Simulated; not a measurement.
Geometry relaxation of Ti3N3Cl (part 3 of 3)

Ti3N3Cl (slab, 7 atoms in the cell); DFT PBE, scalar-relativistic, plane waves, PAW, PAW set soft_1, no spin polarisation; cutoff 420 eV, 9×9×1 k-mesh, Gaussian smearing of 0.1 eV. The structure derives from an entry of the Crystallography Open Database. The input holds or restrains some coordinates.

Geometry of the input (Å; fractional positions):
```
3.0029  0.0000  0.0000
0.0000  3.0029  0.0000
0.0000  0.0000  19.7585
Ti 0.5000  0.5000  0.2024
N  0.0000  0.0000  0.2024
Ti 0.0000  0.0000  0.3072
N  0.5000  0.5000  0.3056
Ti 0.5000  0.5000  0.4077
N  0.0000  0.0000  0.4180
Cl 0.0000  0.0000  0.5060
```

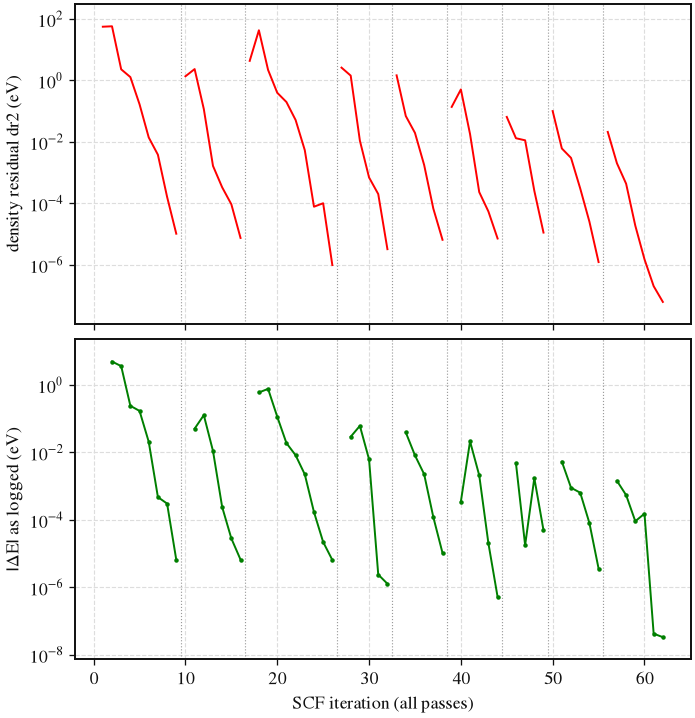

Convergence of the self-consistent field: density residual dr2 and size of the energy change against the SCF iteration. The dotted lines part the SCF passes of the relaxation: geometry steps, rejected trials and re-solves on a re-selected basis. The 9 passes take 5 to 10 iterations each, 62 in all.

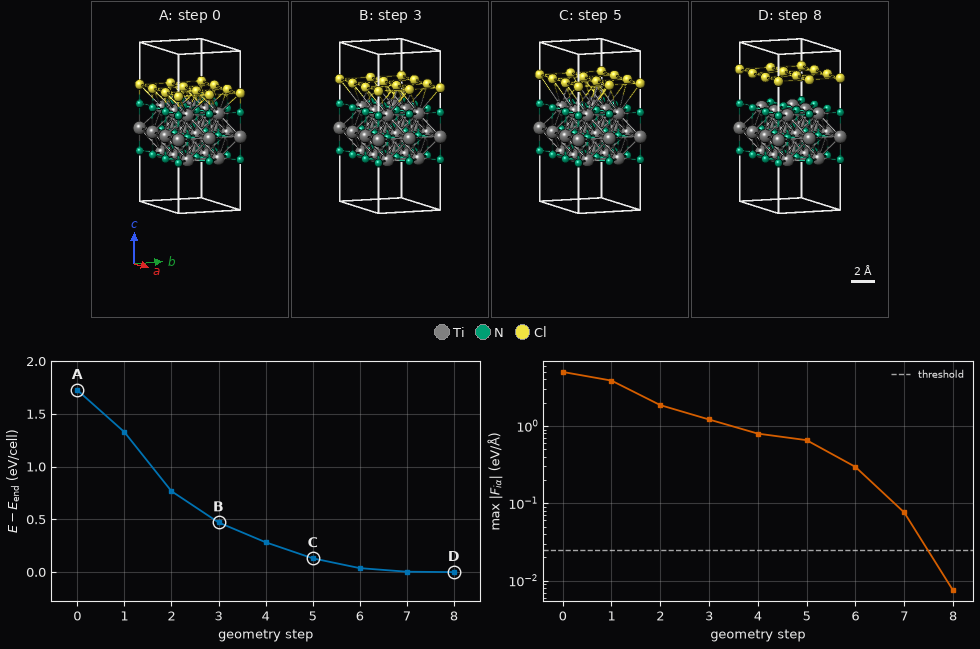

Frames of the restrained relaxation (ball-and-stick view of the 3 × 2 repeat of the cell, with the vacuum cut short, seen slightly off an axis) above the curves, on which the letters mark them (the first geometry is step 0 here and step 1 in the log).

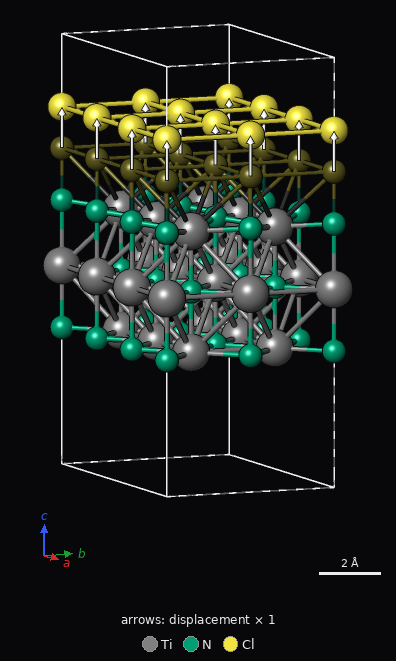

Start (faint) and end (solid) with the displacements as white arrows, at true length (ball-and-stick view of the 3 × 2 repeat of the cell, with the vacuum cut short, seen slightly off an axis). The atom that moves furthest is Cl7 (1.38 Å). Ti and N stay in place. The cell doesn't change. Among the contacts that change: N6–Cl7 1.740 → 3.116 Å, Ti5–Cl7 2.878 → 3.940 Å. Near contacts open: N6–Cl7 (1.74 → 3.12 Å), Ti5–Cl7 (2.88 → 3.94 Å). After 8 geometry steps the energy has fallen by 1.726 eV per cell of the calculation. The largest force component left free by the constraints goes from 5 to 0.0075 eV/Å. (Atoms are counted from 1 in the order of the input.)

```
SCF converged after 7 iterations
Free energy (F): -9738.976972 eV
Harris-Foulkes:  -9738.976972 eV  (|F-HF|=5.50e-8)
Internal energy: -9738.954501 eV  (E = F + TS)
E sigma→0 (E₀):  -9738.965737 eV
Entropy (-TS):   -0.022471 eV (-3.210 meV/atom)
Fermi energy:    3.279871 eV
Dipole field:    D = -0.270054 V/Å  (p = -0.265896 e·Å, saw-weighted, corrected)
Work function:   Φ+ = 7.6142 eV   Φ− = 2.2783 eV
Levels:          The Fermi level and band energies are counted from a zero that moves with the ramp; work functions are not
--- Per-component energies (eV) ---
  E_band       = -984.993987
  E_kinetic    = 1373.752062
  E_local      = -42785.183703  (includes V_loc(G=0)·N_el)
  E_nonlocal   = 315.425723
  E_hartree    = 20736.781547
  E_xc         = -634.372381
  E_vxc        = -779.157509  (∫ρ·V_xc dr)
  E_paw        = -4165.801973  (= ΣΔE_a)
  E_vpaw       = -578.804677  (= ΣTr[D̂ρ^β])
  E_aug_tail   = 0.002419  (compensation charges beyond the density's cutoff)
  E_efield     = 0.035903  (sawtooth field / dipole correction)
  E_vefield    = -4.612751  (∫n·V_field dr)
  E_ewald      = 15420.405900
  E_smearing   = -0.022471  (= −TS)
  E_closure    = -0.000000  (closes the sum)
  Σ components = -9738.976972   (vs F -9738.976972, Δ=0.00e0)
--- Forces (eV/Å), atoms counted from 1 ---
  atom   1  Ti     0.00000000     0.00000000     1.83287944
  atom   2  N      0.00000000     0.00000000    -1.79428073
  atom   3  Ti     0.00000000     0.00000000    -0.01858552
  atom   4  N     -0.00000000     0.00000000    -0.07845563
  atom   5  Ti     0.00000000     0.00000000     1.29656202
  atom   6  N      0.00000000     0.00000000    -1.24563958
  atom   7  Cl     0.00000000     0.00000000     0.00747696
  max |Σ_I F_I| component: 4.30e-5 eV/Å
--- Band table (eV; the first three rows and the last of 15) ---
  k-point 0: bands = ["-54.6696", "-54.5412", "-54.2925", "-31.1544", "-30.9818", "-30.7618", "-30.7618", "-30.6445", "-30.6445", "-30.4982", "-30.4683", "-30.4683", "-13.4794", "-12.2557", "-11.8293", "-11.0001", "-2.6438", "-1.4609", "-0.4009", "-0.2725", "-0.2725", "0.4762", "0.8026", "0.8026", "1.4482", "1.4482", "1.4492", "1.5406", "2.5585", "3.3109", "3.3151", "3.3151", "3.5146", "3.5146", "3.9855", "4.4607"]
  k-point 1: bands = ["-54.6655", "-54.5367", "-54.2901", "-31.1499", "-30.9897", "-30.8005", "-30.7545", "-30.6971", "-30.6370", "-30.5041", "-30.4773", "-30.4675", "-13.3346", "-12.1339", "-11.7037", "-10.9181", "-2.6793", "-1.6827", "-0.9524", "-0.6324", "-0.4643", "-0.0547", "0.3151", "0.3804", "0.8881", "1.4749", "1.5333", "2.2838", "2.9025", "3.0285", "3.3193", "3.3241", "3.5472", "3.5575", "4.4030", "4.8512"]
  k-point 2: bands = ["-54.6550", "-54.5252", "-54.2839", "-31.1471", "-31.0150", "-30.8958", "-30.7979", "-30.7361", "-30.6169", "-30.5786", "-30.4663", "-30.4583", "-12.9432", "-11.8141", "-11.3659", "-10.6983", "-2.8547", "-2.6596", "-1.3578", "-1.3529", "-1.2618", "-0.8185", "-0.5569", "-0.4916", "-0.0219", "1.5775", "1.6966", "2.6232", "3.2076", "3.4548", "3.5053", "3.6823", "3.7560", "4.0624", "4.6141", "4.9547"]
  k-point 14: bands = ["-54.6059", "-54.4740", "-54.2416", "-31.0705", "-31.0411", "-31.0304", "-30.9235", "-30.9115", "-30.8725", "-30.6802", "-30.6788", "-30.5212", "-12.5214", "-11.6674", "-11.0715", "-9.5397", "-2.7267", "-2.5658", "-1.9172", "-1.3189", "-1.2822", "-0.7068", "-0.4035", "-0.3434", "0.5686", "0.6437", "0.6864", "1.3804", "1.7917", "2.7477", "3.8264", "3.8396", "4.6573", "5.5739", "5.6485", "5.6635"]
--- Relaxed structure (9 steps of the walk, 9 accepted, 0 SCFs on fresh bases) ---
  F+E_penalty+E_count = -9738.97697220 eV   max|allowed force component| = 7.477e-3 eV/Å
  atoms:
    - { symbol: Ti, position: [0.5, 0.5, 0.2024445736] }
    - { symbol: N, position: [0.0, 0.0, 0.2024445736] }
    - { symbol: Ti, position: [0.0, 0.0, 0.3072496201] }
    - { symbol: N, position: [0.5, 0.5, 0.3055678856] }
    - { symbol: Ti, position: [0.5, 0.5, 0.4076776418] }
    - { symbol: N, position: [0.0, 0.0, 0.41797185080000004] }
    - { symbol: Cl, position: [0.0, 0.0, 0.5756562449610438] }
```

Trajectory as extended XYZ (Å, eV, eV/Å), 9 frames, from step=1 to step=9
```
7
Lattice="3.0029 0.0000 0.0000 0.0000 3.0029 0.0000 0.0000 0.0000 19.7585" Properties=species:S:1:pos:R:3:forces:R:3 step=1 energy=-9737.25081
Ti    1.5014    1.5014    4.0000    0.0000   0.0000   1.3907
N     0.0000    0.0000    4.0000    0.0000   0.0000  -0.9920
Ti    0.0000    0.0000    6.0708    0.0000   0.0000  -1.3566
N     1.5014    1.5014    6.0376    0.0000   0.0000  -0.2524
Ti    1.5014    1.5014    8.0551    0.0000   0.0000  -1.3106
N     0.0000    0.0000    8.2585    0.0000   0.0000  -2.4850
Cl    0.0000    0.0000    9.9985    0.0000   0.0000   5.0059
7
Lattice="3.0029 0.0000 0.0000 0.0000 3.0029 0.0000 0.0000 0.0000 19.7585" Properties=species:S:1:pos:R:3:forces:R:3 step=2 energy=-9737.64828
Ti    1.5014    1.5014    4.0000    0.0000   0.0000   1.3696
N     0.0000    0.0000    4.0000    0.0000   0.0000  -1.0016
Ti    0.0000    0.0000    6.0708    0.0000   0.0000  -1.2685
N     1.5014    1.5014    6.0376    0.0000   0.0000  -0.3115
Ti    1.5014    1.5014    8.0551    0.0000   0.0000  -0.5669
N     0.0000    0.0000    8.2585    0.0000   0.0000  -2.0898
Cl    0.0000    0.0000   10.0884    0.0000   0.0000   3.8668
7
Lattice="3.0029 0.0000 0.0000 0.0000 3.0029 0.0000 0.0000 0.0000 19.7585" Properties=species:S:1:pos:R:3:forces:R:3 step=3 energy=-9738.20912
Ti    1.5014    1.5014    4.0000    0.0000   0.0000   1.4085
N     0.0000    0.0000    4.0000    0.0000   0.0000  -1.1225
Ti    0.0000    0.0000    6.0708    0.0000   0.0000  -0.9342
N     1.5014    1.5014    6.0376    0.0000   0.0000  -0.3916
Ti    1.5014    1.5014    8.0551    0.0000   0.0000   0.8643
N     0.0000    0.0000    8.2585    0.0000   0.0000  -1.6869
Cl    0.0000    0.0000   10.2884    0.0000   0.0000   1.8627
7
Lattice="3.0029 0.0000 0.0000 0.0000 3.0029 0.0000 0.0000 0.0000 19.7585" Properties=species:S:1:pos:R:3:forces:R:3 step=4 energy=-9738.50580
Ti    1.5014    1.5014    4.0000    0.0000   0.0000   1.6101
N     0.0000    0.0000    4.0000    0.0000   0.0000  -1.4006
Ti    0.0000    0.0000    6.0708    0.0000   0.0000  -0.5702
N     1.5014    1.5014    6.0376    0.0000   0.0000  -0.3632
Ti    1.5014    1.5014    8.0551    0.0000   0.0000   1.3669
N     0.0000    0.0000    8.2585    0.0000   0.0000  -1.8572
Cl    0.0000    0.0000   10.4884    0.0000   0.0000   1.2134
7
Lattice="3.0029 0.0000 0.0000 0.0000 3.0029 0.0000 0.0000 0.0000 19.7585" Properties=species:S:1:pos:R:3:forces:R:3 step=5 energy=-9738.69371
Ti    1.5014    1.5014    4.0000    0.0000   0.0000   1.7316
N     0.0000    0.0000    4.0000    0.0000   0.0000  -1.6044
Ti    0.0000    0.0000    6.0708    0.0000   0.0000  -0.3249
N     1.5014    1.5014    6.0376    0.0000   0.0000  -0.2706
Ti    1.5014    1.5014    8.0551    0.0000   0.0000   1.5426
N     0.0000    0.0000    8.2585    0.0000   0.0000  -1.8720
Cl    0.0000    0.0000   10.6884    0.0000   0.0000   0.7966
7
Lattice="3.0029 0.0000 0.0000 0.0000 3.0029 0.0000 0.0000 0.0000 19.7585" Properties=species:S:1:pos:R:3:forces:R:3 step=6 energy=-9738.84597
Ti    1.5014    1.5014    4.0000    0.0000   0.0000   1.7756
N     0.0000    0.0000    4.0000    0.0000   0.0000  -1.7298
Ti    0.0000    0.0000    6.0708    0.0000   0.0000  -0.1660
N     1.5014    1.5014    6.0376    0.0000   0.0000  -0.1829
Ti    1.5014    1.5014    8.0551    0.0000   0.0000   1.5692
N     0.0000    0.0000    8.2585    0.0000   0.0000  -1.9214
Cl    0.0000    0.0000   10.8884    0.0000   0.0000   0.6554
7
Lattice="3.0029 0.0000 0.0000 0.0000 3.0029 0.0000 0.0000 0.0000 19.7585" Properties=species:S:1:pos:R:3:forces:R:3 step=7 energy=-9738.93918
Ti    1.5014    1.5014    4.0000    0.0000   0.0000   1.8162
N     0.0000    0.0000    4.0000    0.0000   0.0000  -1.7794
Ti    0.0000    0.0000    6.0708    0.0000   0.0000  -0.0781
N     1.5014    1.5014    6.0376    0.0000   0.0000  -0.1254
Ti    1.5014    1.5014    8.0551    0.0000   0.0000   1.4709
N     0.0000    0.0000    8.2585    0.0000   0.0000  -1.5999
Cl    0.0000    0.0000   11.0884    0.0000   0.0000   0.2955
7
Lattice="3.0029 0.0000 0.0000 0.0000 3.0029 0.0000 0.0000 0.0000 19.7585" Properties=species:S:1:pos:R:3:forces:R:3 step=8 energy=-9738.97327
Ti    1.5014    1.5014    4.0000    0.0000   0.0000   1.8293
N     0.0000    0.0000    4.0000    0.0000   0.0000  -1.7925
Ti    0.0000    0.0000    6.0708    0.0000   0.0000  -0.0325
N     1.5014    1.5014    6.0376    0.0000   0.0000  -0.0908
Ti    1.5014    1.5014    8.0551    0.0000   0.0000   1.3550
N     0.0000    0.0000    8.2585    0.0000   0.0000  -1.3446
Cl    0.0000    0.0000   11.2818    0.0000   0.0000   0.0761
7
Lattice="3.0029 0.0000 0.0000 0.0000 3.0029 0.0000 0.0000 0.0000 19.7585" Properties=species:S:1:pos:R:3:forces:R:3 step=9 energy=-9738.97697
Ti    1.5014    1.5014    4.0000    0.0000   0.0000   1.8329
N     0.0000    0.0000    4.0000    0.0000   0.0000  -1.7943
Ti    0.0000    0.0000    6.0708    0.0000   0.0000  -0.0186
N     1.5014    1.5014    6.0376    0.0000   0.0000  -0.0785
Ti    1.5014    1.5014    8.0551    0.0000   0.0000   1.2966
N     0.0000    0.0000    8.2585    0.0000   0.0000  -1.2456
Cl    0.0000    0.0000   11.3741    0.0000   0.0000   0.0075
```

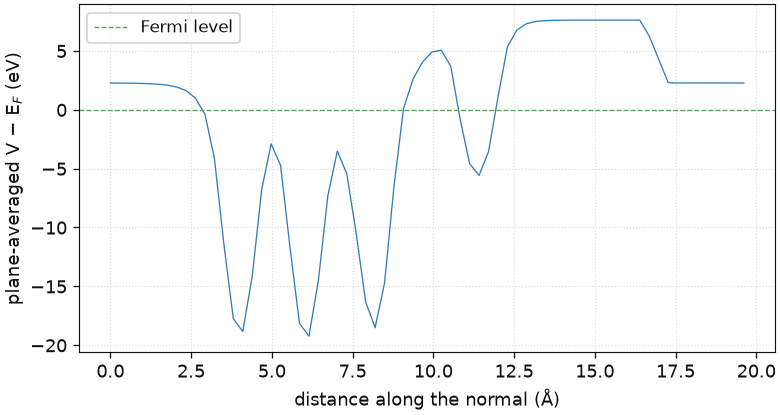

Plane average of the electrostatic potential energy of an electron across the cell, from the Fermi level. The vacuum level lies 7.61 eV above the Fermi level on the upper side and 2.28 eV on the lower.

Key numbers

```csv
quantity,value
outcome,converged under the restraints of the input
electrons treated,58
free energy,−9738.9770 eV
"work function, top face",7.61 eV
"work function, bottom face",2.28 eV
Fermi energy,3.280 eV
gap on the k-point mesh,none (metallic)
final volume,178.17 Å³
work function (upper face),7.61 eV
"largest force (length of the vector) at the end, held atoms and coordinates included",1.833 eV/Å
wall time,52 s (CPU time 1.7 min)
peak memory,0.44 GiB
```
